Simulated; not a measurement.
# H2O: geometry relaxation

- system: H2O
- method: RKS PBE0-D4/def2-TZVP

Figures and captions count atoms from 1; the log counts them from 0 in places.

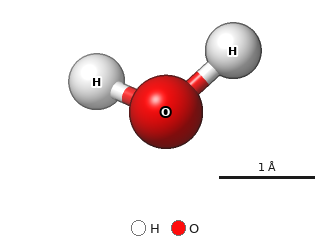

The structure as given in the input (ball-and-stick view, seen at a tilt).

The input
```yaml
crystal:
  periodic: [false, false, false]
  atoms:
    - {symbol: H, position_ang: [1.669399, 0.231638, -0.210852]}
    - {symbol: O, position_ang: [1.625810, 0.651937, 0.668690]}
    - {symbol: H, position_ang: [2.366624, 0.315104, 1.178191]}
basis:
  gaussian: {orbitals: def2-TZVP}
hamiltonian: {xc: pbe0, dispersion: d4}
relax: {f_tol: 0.005, max_steps: 200}
```

Run as:
```bash
dft run in.yaml --threads 4 --pin off --events-out ev --progress --plain --max-ram 9574MiB
```

The program's output
```
Functional definition: PBE0
  name "PBE0"
  cite "Adamo & Barone, J. Chem. Phys. 110, 6158 (1999) doi:10.1063/1.478522"
  cite "Perdew, Burke & Ernzerhof, Phys. Rev. Lett. 77, 3865 (1996) doi:10.1103/PhysRevLett.77.3865"
  parent pbe
  parameter a = 0.25
  parameter kappa = 0.804
  parameter beta = 0.06672455060314922
  exchange = (1 - a)*pbe_x(kappa = kappa, mu = beta*pi^2/3) + a*exact_x
  correlation = pbe_c(beta = beta)
239 factors; their error is unknown
mean field evaluation 1: about -2074.4155 eV, gradient 5.0e1 eV
mean field evaluation 2: about -2069.4947 eV, gradient 7.3e1 eV
mean field evaluation 4: about -2078.3193 eV, gradient 1.7e-1 eV
mean field evaluation 8: about -2078.3229 eV, gradient 2.5e-1 eV
mean field -2078.32293375 eV, -76.3769590773 hartree, gradient 2.9e-5 eV, S^2 0.000000; 0 other end points of the search recorded, 0 dependent functions left out
the calculation of the forces begins
reference -2078.32294786 eV, -76.3769595961 hartree; 5, 5 occupied and 38, 38 virtual orbitals, 239 factors
relax step   1: F+E_penalty+E_count = -2078.32720360 eV  Δ(F+E_penalty+E_count) = +0.000e0 eV  max|allowed force component| = 8.329e-1 eV/Å  Δτ_max = 0.0000 Å  (23 SCF iters, accepted)
these checks for a lower state are left out or cut short: starts, cluster_reference, orbital_swaps, neighbouring_geometries, increment
239 factors; their error is unknown
mean field evaluation 16: about -2078.3271 eV, gradient 9.9e-1 eV
mean field -2078.33221225 eV, -76.3773000558 hartree, gradient 1.2e-5 eV, S^2 0.000000; 0 other end points of the search recorded, 0 dependent functions left out
the calculation of the forces begins
reference -2078.33222624 eV, -76.3773005701 hartree; 5, 5 occupied and 38, 38 virtual orbitals, 239 factors
relax step   2: F+E_penalty+E_count = -2078.33646637 eV  Δ(F+E_penalty+E_count) = -9.263e-3 eV  max|allowed force component| = 1.845e-1 eV/Å  Δτ_max = 0.0131 Å  (28 SCF iters, accepted)
these checks for a lower state are left out or cut short: starts, cluster_reference, orbital_swaps, neighbouring_geometries, increment
239 factors; their error is unknown
mean field -2078.33299810 eV, -76.3773289356 hartree, gradient 1.2e-5 eV, S^2 0.000000; 0 other end points of the search recorded, 0 dependent functions left out
the calculation of the forces begins
reference -2078.33301213 eV, -76.3773294509 hartree; 5, 5 occupied and 38, 38 virtual orbitals, 239 factors
relax step   3: F+E_penalty+E_count = -2078.33725616 eV  Δ(F+E_penalty+E_count) = -7.898e-4 eV  max|allowed force component| = 7.792e-2 eV/Å  Δτ_max = 0.0051 Å  (26 SCF iters, accepted)
these checks for a lower state are left out or cut short: starts, cluster_reference, orbital_swaps, neighbouring_geometries, increment
239 factors; their error is unknown
mean field evaluation 32: about -2078.3295 eV, gradient 2.8e-1 eV
mean field -2078.33307671 eV, -76.3773318245 hartree, gradient 1.2e-5 eV, S^2 0.000000; 0 other end points of the search recorded, 0 dependent functions left out
the calculation of the forces begins
reference -2078.33309072 eV, -76.3773323392 hartree; 5, 5 occupied and 38, 38 virtual orbitals, 239 factors
relax step   4: F+E_penalty+E_count = -2078.33733256 eV  Δ(F+E_penalty+E_count) = -7.640e-5 eV  max|allowed force component| = 1.593e-3 eV/Å  Δτ_max = 0.0015 Å  (27 SCF iters, accepted)
```

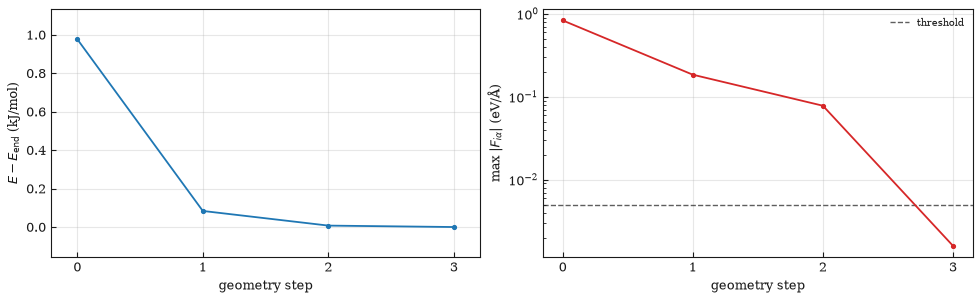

Progress of the relaxation, step by step (the first geometry is step 0 here and step 1 in the log).

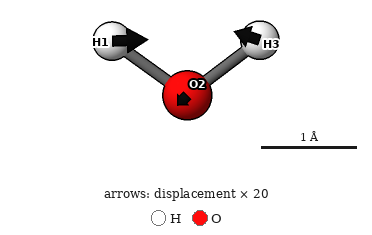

The starting structure with the displacements as black arrows, magnified 20 times (ball-and-stick view, seen at a tilt). The two geometries are laid on each other by the best rigid fit. H1 moves most after the best rigid fit: 0.019 Å. By element the largest moves are H 0.019 Å, O 0.008 Å. Among the contacts that change: H1–O2 0.976 → 0.960 Å. After 3 geometry steps the energy has fallen by 0.98 kJ/mol. Largest force component: 0.83 eV/Å at the start, 0.0016 eV/Å at the end. (Atoms are counted from 1 in the order of the input.)

```
239 factors; their error is unknown
mean field -2078.33307671 eV, -76.3773318245 hartree, gradient 1.2e-5 eV, S^2 0.000000; 1 other end points of the search recorded, 0 dependent functions left out
the calculation of the forces begins
reference -2078.33309072 eV, -76.3773323392 hartree; 5, 5 occupied and 38, 38 virtual orbitals, 239 factors
Total energy: -2078.33734657 eV, -76.3774887387 hartree
Atom 0 at     1.678559     0.232224    -0.193762 Å, force     0.000077    -0.000373    -0.000715 eV/Å
Atom 1 at     1.619583     0.655250     0.665502 Å, force     0.001184    -0.000196     0.001593 eV/Å
Atom 2 at     2.363691     0.311204     1.164288 Å, force    -0.001261     0.000569    -0.000878 eV/Å
Dipole moment:     0.296114    -0.282839    -0.132924 e Å
```

Trajectory as extended XYZ (Å, eV, eV/Å), 4 frames, from step=1 to step=4
```
3
Properties=species:S:1:pos:R:3:forces:R:3 step=1 energy=-2078.32720
H     1.6694    0.2316   -0.2109    0.1038   0.2881   0.8329
O     1.6258    0.6519    0.6687   -0.0979  -0.2150  -0.6566
H     2.3666    0.3151    1.1782   -0.0059  -0.0732  -0.1763
3
Properties=species:S:1:pos:R:3:forces:R:3 step=2 energy=-2078.33647
H     1.6748    0.2328   -0.1990    0.0524   0.0415   0.1845
O     1.6227    0.6529    0.6654   -0.0745   0.0012  -0.1254
H     2.3644    0.3130    1.1696    0.0221  -0.0427  -0.0591
3
Properties=species:S:1:pos:R:3:forces:R:3 step=3 energy=-2078.33726
H     1.6780    0.2321   -0.1951    0.0040   0.0313   0.0779
O     1.6198    0.6552    0.6659    0.0087  -0.0325  -0.0587
H     2.3640    0.3114    1.1653   -0.0127   0.0012  -0.0192
3
Properties=species:S:1:pos:R:3:forces:R:3 step=4 energy=-2078.33733
H     1.6786    0.2322   -0.1938    0.0001  -0.0004  -0.0007
O     1.6196    0.6552    0.6655    0.0012  -0.0002   0.0016
H     2.3637    0.3112    1.1643   -0.0013   0.0006  -0.0009
```

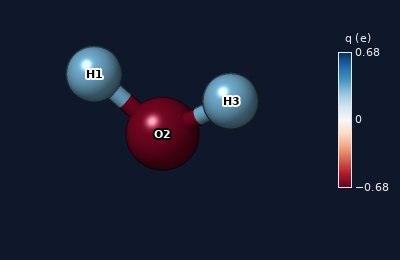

Mulliken charges, as the colour of each atom (ball-and-stick view, seen at a tilt; atoms are numbered from 1 in the order of the input; Mulliken charges depend strongly on the basis). By element: H +0.32 and O −0.65 e.

Summary

```json
{"quantity": "outcome", "value": "converged"}
{"quantity": "total energy", "value": "−2078.3373 eV"}
{"quantity": "mean-field energy", "value": "−2078.3331 eV"}
{"quantity": "dispersion energy", "value": "−0.0043 eV"}
{"quantity": "SCF solution under orbital rotations", "value": "stable"}
{"quantity": "largest force (length of the vector) at the end", "value": "0.002 eV/Å"}
{"quantity": "dipole moment", "value": "2.07 D"}
{"quantity": "hardware", "value": "4 threads of Arm Neoverse V1, 23 GiB of memory available, shared host"}
{"quantity": "wall time", "value": "0.65 s (CPU time 1.8 s)"}
{"quantity": "peak memory", "value": "0.47 GiB"}
```
